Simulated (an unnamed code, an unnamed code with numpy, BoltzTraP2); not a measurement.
## C (Diamond): Seebeck coefficient, 900 K against p-type doping, fitted and tested on a withheld row

System: C (Diamond), 2 C in the cell, space group Fd-3m. Cell as run: a = 2.522, b = 2.522, c = 2.522 Å, angles 60.0, 60.0, 60.0°, 2 atoms. From the study “C (Diamond): band edges, effective masses and transport”.

Method: DFT PBE, scalar-relativistic, plane waves, PAW (unnamed code). Settings shared by all rows: cutoff 420 eV, Gaussian occupations. At 300 K and 1e18 cm⁻³ the holes give a Lorenz number of 2.27e-8 V²/K², against 1.86e-8 for one parabolic band: non-parabolic or further bands raise it, and so does an edge that the interpolation resolves poorly, so the value is rough. Semilocal functionals usually give gaps that are too small, and light masses that are too light along with them. The cell is held at the given size, where this functional leaves a pressure of 1.8 GPa; gaps, masses and elastic constants belong to that cell. Without spin–orbit coupling the valence top is threefold; the coupling would split off one band and change the heavy-hole masses.

Boltzmann transport in rigid bands with a constant relaxation time, without phonon drag. Mean of the diagonal.

The table, with one value held back:

```
p-type doping (cm⁻³)  Seebeck coefficient, 900 K (μV/K)
            1.000e17                              878.4
            1.000e18                                  ?
            3.000e18                              585.5
            1.000e19                              482.0
            3.000e19                              388.1
            1.000e20                              286.9
            3.000e20                              198.0
            1.000e21                              110.8
```

**Question.** Fit the rows given and predict the Seebeck coefficient, 900 K at p-type doping = 1.000e18 cm⁻³.

**Law.** For a non-degenerate semiconductor the Seebeck coefficient moves by (k/e) ln 10 = 198 μV/K for each decade of carriers, a straight line in log10 n. Only rows with |S| over 200 μV/K (a picked bound, near the onset of degeneracy) and past any maximum of |S| are used. In symbols, S = c0 + c1 log10 n, with Seebeck coefficient, 900 K in μV/K.

**Fit.** Least squares on 5 rows: the means are 18.7908 for log10 n and 524.18 for the value; the sums about the means are Sxx = 5.28223 and Sxy = -1042.7. So c1 = Sxy/Sxx = -197.398 and c0 = 524.18 − c1 × 18.7908 = 4233.44.

| p-type doping (cm⁻³) | log10 n | computed | fit | computed − fit |
| --- | --- | --- | --- | --- |
| 1.000e17 | 17 | 878.4 | 877.67 | 0.73 |
| 3.000e18 | 18.477 | 585.5 | 586.12 | -0.62 |
| 1.000e19 | 19 | 482.0 | 482.88 | -0.88 |
| 3.000e19 | 19.477 | 388.1 | 388.72 | -0.62 |
| 1.000e20 | 20 | 286.9 | 285.48 | 1.42 |

The slope is -197 μV/K a decade, 99 % of the non-degenerate 198.

**Prediction.** At p-type doping = 1.000e18 cm⁻³, log10 n = 18, so the law predicts 680.28 μV/K. The computed value is 680.1 μV/K, 0.18 below the prediction (under 0.1 % of it). The row lies between fitted rows, so this is an interpolation. The miss is smaller than the rms residual of the fit, 0.90.

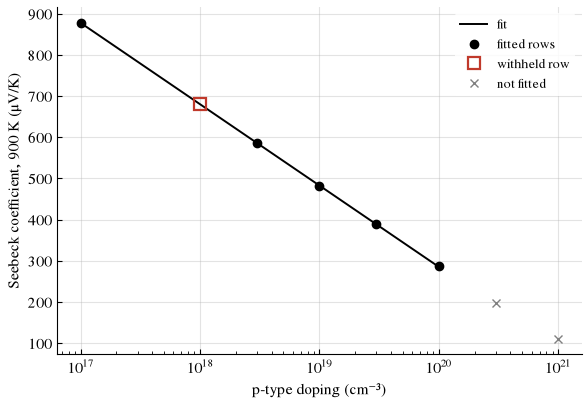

The rows, the fitted law and the withheld row.

Wall times in the study that this comes from, which may hold more runs than are used here (unnamed code, PBE, C, 2 atoms, cutoff 420 eV), all on 4 threads of Arm Neoverse V1, shared host:

| run | k-mesh | dense mesh | runs | wall time |
| --- | --- | --- | --- | --- |
| SCF | 8×8×8 | – | 1 | 0.79 s |
| SCF | 12×12×12 | – | 1 | 0.46 s |
| SCF, dense-mesh levels and bands, from a saved state | 12×12×12 | 24×24×24 | 1 | 1 s |
| SCF and states at listed k-points, from a saved state | 12×12×12 | – | 3 | 0.43 to 0.52 s each |

[Launcher and loader lines and one remark on files are left out of these logs.]

[Logs are printed without paths, hosts, clocks, repeated set-up lines and the standing remarks that a program may print on its own settings, such as how far it seeks lower states.]

[Hosts, paths, dates, database ids (printed as entryN), source tags and the programs' standing remarks are cut or masked in the printed files.]
